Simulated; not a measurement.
## Single-point calculation of HfO2

HfO2 (R-3m, 12 atoms in the cell), computed with DFT PBE, scalar-relativistic, plane waves, PAW, no spin polarisation.

The structure derives from an entry of the Crystallography Open Database. It belongs to a series of runs on one base structure; here: band edges of the strained film's bulk. Figures and captions count atoms from 1; the log counts them from 0 in places.

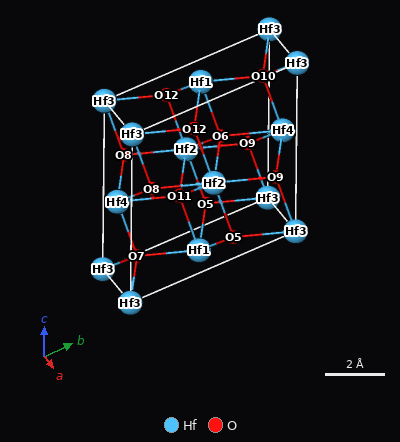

The structure (ball-and-stick view of the reduced cell, seen slightly off an axis; atoms are numbered from 1 in the order of the input). An atom can appear more than once, as a periodic image. Near neighbours in the periodic cell (some may lie outside the picture): Hf has 8 O at 2.18 to 2.25 Å; O has 4 Hf at 2.18 to 2.25 Å.

Input:
```yaml
crystal:
  lattice:
    - [7.0558403794, 0.0, -1.59362e-05]
    - [-3.5279201897, 6.1105370136, 1.59362e-05]
    - [-1.7639669158, 1.0184267737, 3.0241594405]
  atoms:
    - { symbol: Hf, position: [0.0, 0.5, 0.0] }
    - { symbol: Hf, position: [0.5, 0.5, 0.0] }
    - { symbol: Hf, position: [0.0, 0.0, 0.0] }
    - { symbol: Hf, position: [0.5, 0.0, 0.0] }
    - { symbol: O, position: [0.1239793728, 0.3760206272, 0.743877295] }
    - { symbol: O, position: [0.6239793728, 0.3760206272, 0.743877295] }
    - { symbol: O, position: [0.1239793728, 0.8760206272, 0.743877295] }
    - { symbol: O, position: [0.6239793728, 0.8760206272, 0.743877295] }
    - { symbol: O, position: [0.3760206272, 0.1239793728, 0.256122705] }
    - { symbol: O, position: [0.8760206272, 0.1239793728, 0.256122705] }
    - { symbol: O, position: [0.3760206272, 0.6239793728, 0.256122705] }
    - { symbol: O, position: [0.8760206272, 0.6239793728, 0.256122705] }
basis:
  ecutwfc: 420
kpoints:
  mp_grid: { grid: [6, 6, 11] }
  band_path: { path: [VBM, CBM], npoints: 2 }
hamiltonian:
  xc: pbe
scf:
  occupations: { method: gaussian, width: 0.1 }
output:
  forces: true
  stress: true
  eigenvalues: true
```

Run on 8 threads of Arm Neoverse V1, 24 GiB of memory available, shared host.

Run as:
```bash
dft run input.yaml --threads 8 --pin off --max-ram 20480MiB --backend cpu --events-out ev --progress --plain --runs-dir out
```

What the program printed:
```
Engine: dft, aarch64-unknown-linux-gnu
Pseudopotentials: kind: paw
Pseudopotential: Hf, paw, valence charge 26, recommended cutoff 420 eV (normal), Hf.paw
Pseudopotential: O, paw, valence charge 6, recommended cutoff 420 eV (normal), O.paw
Functional definition: PBE
  parameter kappa = 0.804
  parameter beta = 0.06672455060314922
  exchange = pbe_x(kappa = kappa, mu = beta*pi^2/3)
  correlation = pbe_c(beta = beta)
Crystal: 12 atoms, lattice volume = 130.386 Å³
Basis set: ecut = 420 eV, 2539 PW (Γ), exchange–correlation on 96×96×50 points (8 copies of the dense FFT grid, shifted against one another)
Bands: 92, of which v1, the nominal top of the filled ones, is band 76 counted from 1 (75 counted from 0)
Symmetry: 16 space group operations
Space group: R-3m (ITA 166), of the structure as read, at distance tolerance 5.1e-5 Å
k-points: 118 of 396
Non-local potential: Hf, projectors of the file, l = 0: 3, l = 1: 2, l = 2: 2, l = 3: 3
Non-local potential: O, projectors of the file, l = 0: 2, l = 1: 2, l = 2: 1
PAW form: soft (Blöchl's): semilocal exchange-correlation on the pseudo side does not see the compensation charge
PAW one-centre angular grid: Hf, 590 points (default); XC on 64 Gauss nodes
PAW one-centre angular grid: O, 110 points (default); XC on 64 Gauss nodes
Initial density: superposition of atomic densities (neutral atoms: chi_scale 0, normalization atom), corrected by the library's trained network
Initial wavefunctions: pseudopotential atomic-orbital guess
Functional: x = pbe(κ = 0.804, μ = 0.2195149727645171), c = pbe(β = 0.06672455060314922)
SCF iter   1: F=—  HF=-67445.525468 eV  |F-HF|=—  |Δ(HF+E_count)|=         —  Δρ=2.27e-3  dr2=4.40e-3  ethr=1.77e-3  ⟨swp⟩=5.0  Hψ=33747  notcnv=0  defer=32
preconditioner: auto → Resta (q_TF=auto, 2.799 Å⁻¹)  ε∞=5.6  [insulator: Δε(μ)=3.812 eV  Ē_g=18.230 eV  σ=0.100 eV  W_gap=1.00  n_scr=52 (ndim 8)  ℏωp=39.0 eV  f_vac=0.064  D(μ)=0.00/eV (n_scr^D=0)  ε∞_Penn≈5.6]
SCF iter   2: F=—  HF=-67445.527163 eV  |F-HF|=—  |Δ(HF+E_count)|=   1.69e-3  Δρ=1.06e-3  dr2=6.91e-4  ethr=2.90e-6  ⟨swp⟩=2.0  Hψ=20403  notcnv=0  defer=42
SCF iter   3: F=—  HF=-67445.528182 eV  |F-HF|=—  |Δ(HF+E_count)|=   1.02e-3  Δρ=5.97e-4  dr2=3.08e-4  ethr=4.55e-7  ⟨swp⟩=3.0  Hψ=19868  notcnv=0  defer=42
SCF iter   4: F=—  HF=-67445.528745 eV  |F-HF|=—  |Δ(HF+E_count)|=   5.64e-4  Δρ=1.47e-4  dr2=3.57e-5  ethr=2.02e-7  ⟨swp⟩=2.0  Hψ=18880  notcnv=0  defer=42
SCF iter   5: F=—  HF=-67445.528810 eV  |F-HF|=—  |Δ(HF+E_count)|=   6.40e-5  Δρ=8.68e-5  dr2=8.92e-6  ethr=2.35e-8  ⟨swp⟩=2.0  Hψ=18520  notcnv=0  defer=42
SCF iter   6: F=—  HF=-67445.528824 eV  |F-HF|=—  |Δ(HF+E_count)|=   1.46e-5  Δρ=2.32e-5  dr2=8.41e-7  ethr=5.87e-9  ⟨swp⟩=2.0  Hψ=16731  notcnv=0  defer=42
SCF iter   7: F=-67445.528825 eV  HF=-67445.528825 eV  |F-HF|=1.73e-8  |Δ(HF+E_count)|=   1.24e-6  Δρ=3.42e-6  dr2=7.78e-9  ethr=6.58e-11  ⟨swp⟩=7.2  Hψ=52295  notcnv=0
SCF 1 converged in 7 iterations: F = -67445.528825 eV  dr2 = 7.78e-9
  greatest PAW one-centre occupation: 0.999 electrons in one spin orbital (limit 2), on the Hf atom at site 3 (counted from 0), in its partial waves of l = 3
```

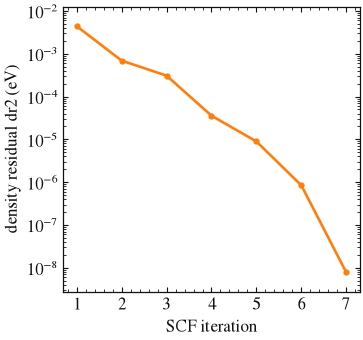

Convergence of the self-consistent field: density residual dr2 against the SCF iteration. The residual falls at every step.

```
NSCF: frozen V_eff on 68 k-points
NSCF: frozen V_eff on 68 k-points
NSCF: frozen V_eff on 68 k-points
NSCF: frozen V_eff on 68 k-points
NSCF: frozen V_eff on 68 k-points
NSCF: frozen V_eff on 1 k-points
NSCF: frozen V_eff on 12 k-points
NSCF: frozen V_eff on 17 k-points
NSCF: frozen V_eff on 16 k-points
NSCF: frozen V_eff on 10 k-points
NSCF: frozen V_eff on 16 k-points
NSCF: frozen V_eff on 26 k-points
NSCF: frozen V_eff on 9 k-points
NSCF: frozen V_eff on 7 k-points
NSCF: frozen V_eff on 6 k-points
NSCF: frozen V_eff on 4 k-points
NSCF: frozen V_eff on 7 k-points
NSCF: frozen V_eff on 3 k-points
SCF converged after 7 iterations
Free energy (F): -67445.528825 eV
Harris-Foulkes:  -67445.528825 eV  (|F-HF|=1.73e-8)
Internal energy: -67445.528825 eV  (E = F + TS)
E sigma→0 (E₀):  -67445.528825 eV
Fermi energy:    17.936615 eV
--- Per-component energies (eV) ---
  E_band       = 212.756382
  E_kinetic    = 3089.255673
  E_local      = -22957.370533  (includes V_loc(G=0)·N_el)
  E_nonlocal   = -4588.883886
  E_hartree    = 10534.940770
  E_xc         = -1791.982012
  E_vxc        = -1820.614450  (∫ρ·V_xc dr)
  E_paw        = -28971.108873  (= ΣΔE_a)
  E_vpaw       = 5420.464431  (= ΣTr[D̂ρ^β])
  E_aug_tail   = 0.019766  (compensation charges beyond the density's cutoff)
  E_ewald      = -22760.399729
  E_smearing   = -0.000000  (= −TS)
  E_closure    = -0.000000  (closes the sum)
  Σ components = -67445.528825   (vs F -67445.528825, Δ=0.00e0)
--- Forces (eV/Å), atoms counted from 1 ---
  atom   1  Hf     0.00000000    -0.00000000     0.00000000
  atom   2  Hf     0.00000000    -0.00000000     0.00000000
  atom   3  Hf     0.00000000    -0.00000000    -0.00000000
  atom   4  Hf    -0.00000000    -0.00000000     0.00000000
  atom   5  O      0.00000395    -0.00000228    -0.00114734
  atom   6  O      0.00000395    -0.00000228    -0.00114734
  atom   7  O      0.00000395    -0.00000228    -0.00114734
  atom   8  O      0.00000395    -0.00000228    -0.00114734
  atom   9  O     -0.00000395     0.00000228     0.00114734
  atom  10  O     -0.00000395     0.00000228     0.00114734
  atom  11  O     -0.00000395     0.00000228     0.00114734
  atom  12  O     -0.00000395     0.00000228     0.00114734
  max |Σ_I F_I| component: 8.67e-19 eV/Å
--- Stress (GPa, compression-positive) ---
        6.426522      -0.000277       0.000808
       -0.000277       6.426203      -0.000467
        0.000808      -0.000467      -0.031853
  P = ⅓ Tr σ = 4.2736 GPa (42.736 kbar)
--- Band table (eV; the first three rows and the last of 118) ---
  k-point 0: bands = ["-44.9869", "-44.9715", "-44.9715", "-44.9678", "-14.0019", "-13.9850", "-13.9850", "-13.6602", "-13.6401", "-13.5837", "-13.5837", "-13.5809", "-13.5809", "-13.5433", "-13.5180", "-13.5180", "-2.7279", "-1.5260", "-1.5260", "-1.0059", "-0.5987", "-0.4150", "-0.4150", "0.1256", "5.1245", "5.1245", "5.1248", "5.1326", "5.1326", "5.1366", "5.1366", "5.1429", "5.1470", "5.1543", "5.1611", "5.1611", "5.1616", "5.1640", "5.1685", "5.1690", "5.1690", "5.1725", "5.1725", "5.1876", "5.1876", "5.1899", "5.1899", "5.1979", "5.2090", "5.2109", "5.2109", "5.3975", "9.5314", "10.5459", "10.7150", "10.7150", "11.6668", "11.6668", "11.7021", "11.7021", "12.4708", "12.6871", "12.8929", "12.8929", "13.3153", "13.3153", "14.0989", "14.0989", "14.2870", "14.3367", "14.3367", "14.6185", "15.3933", "15.3933", "15.4969", "16.0381", "19.8352", "19.9320", "19.9320", "20.5257", "20.5257", "20.8842", "20.8842", "21.5793", "21.8231", "22.5563", "23.1865", "23.1865", "24.1079", "24.4479", "25.0999", "25.0999"]
  k-point 1: bands = ["-44.9861", "-44.9712", "-44.9712", "-44.9681", "-13.9873", "-13.9747", "-13.9747", "-13.6688", "-13.6355", "-13.6029", "-13.6029", "-13.5856", "-13.5856", "-13.5767", "-13.5211", "-13.5211", "-2.6270", "-1.4626", "-1.4626", "-0.9891", "-0.6433", "-0.4524", "-0.4524", "0.0564", "5.1259", "5.1259", "5.1266", "5.1344", "5.1344", "5.1377", "5.1377", "5.1452", "5.1469", "5.1553", "5.1611", "5.1611", "5.1624", "5.1627", "5.1686", "5.1686", "5.1690", "5.1720", "5.1720", "5.1849", "5.1849", "5.1873", "5.1873", "5.1980", "5.2047", "5.2073", "5.2073", "5.3726", "9.7037", "10.7670", "10.7906", "10.7906", "11.5529", "11.5529", "11.7385", "11.7385", "12.3419", "12.5368", "12.5368", "12.5931", "13.6173", "13.6173", "14.2983", "14.3110", "14.3110", "14.3367", "14.3367", "14.6778", "15.2517", "15.2521", "15.2522", "15.8382", "19.9809", "20.0749", "20.0749", "20.5528", "20.5528", "20.9456", "20.9456", "21.5384", "22.1611", "22.7346", "23.1735", "23.1735", "23.9472", "24.5047", "24.7309", "24.7309"]
  k-point 2: bands = ["-44.9837", "-44.9704", "-44.9704", "-44.9689", "-13.9575", "-13.9534", "-13.9534", "-13.6813", "-13.6646", "-13.6468", "-13.6468", "-13.6229", "-13.5983", "-13.5983", "-13.5296", "-13.5296", "-2.3545", "-1.2951", "-1.2951", "-1.0178", "-0.6879", "-0.5498", "-0.5498", "-0.1199", "5.1294", "5.1294", "5.1321", "5.1394", "5.1394", "5.1405", "5.1405", "5.1454", "5.1476", "5.1587", "5.1603", "5.1604", "5.1604", "5.1666", "5.1673", "5.1673", "5.1708", "5.1708", "5.1709", "5.1783", "5.1783", "5.1807", "5.1807", "5.1973", "5.1981", "5.1992", "5.1992", "5.3168", "10.1809", "10.9980", "10.9980", "11.1433", "11.1433", "11.3533", "11.9369", "11.9369", "12.0822", "12.0822", "12.1038", "12.3557", "14.2492", "14.2492", "14.3191", "14.3351", "14.3351", "14.6043", "14.6043", "14.6706", "14.7412", "14.9250", "14.9250", "15.3205", "20.2876", "20.3759", "20.3759", "20.5598", "20.5598", "21.1090", "21.1090", "21.4088", "22.8885", "23.2127", "23.2174", "23.2174", "23.5968", "24.1905", "24.1905", "24.6968"]
  k-point 117: bands = ["-44.9748", "-44.9727", "-44.9678", "-44.9678", "-13.8644", "-13.8644", "-13.8264", "-13.8173", "-13.7923", "-13.7923", "-13.7477", "-13.6832", "-13.6519", "-13.6519", "-13.5766", "-13.5627", "-1.4962", "-1.2254", "-0.8796", "-0.8796", "-0.7188", "-0.7188", "-0.6570", "-0.5468", "5.1408", "5.1419", "5.1421", "5.1442", "5.1478", "5.1478", "5.1499", "5.1502", "5.1502", "5.1521", "5.1568", "5.1568", "5.1596", "5.1596", "5.1606", "5.1606", "5.1655", "5.1671", "5.1687", "5.1693", "5.1791", "5.1791", "5.1840", "5.1863", "5.1865", "5.1865", "5.1961", "5.2128", "10.6633", "10.6633", "10.9410", "11.0185", "11.0759", "11.0759", "12.0293", "12.1448", "12.5249", "12.6602", "13.1948", "13.1948", "13.2018", "13.5262", "13.5356", "13.6587", "13.6587", "14.2790", "14.6263", "14.6263", "15.3013", "15.3502", "15.7888", "15.7888", "20.2742", "20.2865", "20.8122", "20.8122", "21.2364", "21.2364", "21.3042", "21.3737", "22.8108", "22.8108", "23.0165", "23.2762", "23.4477", "23.4477", "23.7307", "23.8574"]
```

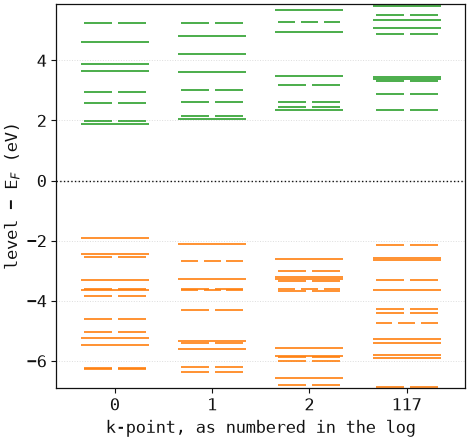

Kohn–Sham levels near the Fermi level (dotted) at the few k-points that the log prints; levels within 0.02 eV of each other stand side by side. Among these points the highest filled and lowest empty levels are 3.80 eV apart, which is the gap on the mesh.

Summary:

```json
{"quantity": "outcome", "value": "converged"}
{"quantity": "space group (tolerance 0.01 Å)", "value": "R-3m (166)"}
{"quantity": "electrons treated", "value": "152"}
{"quantity": "free energy", "value": "−67445.5288 eV"}
{"quantity": "Fermi energy", "value": "17.937 eV"}
{"quantity": "gap on the k-point mesh", "value": "3.80 eV"}
{"quantity": "gap on the band path", "value": "3.80 eV"}
{"quantity": "pressure", "value": "4.27 GPa"}
{"quantity": "largest force (length of the vector)", "value": "0.001 eV/Å"}
{"quantity": "wall time", "value": "38 s (CPU time 4.8 min)"}
{"quantity": "peak memory", "value": "1.4 GiB"}
```

Notes:

Spin–orbit coupling is left out, which matters for Hf.
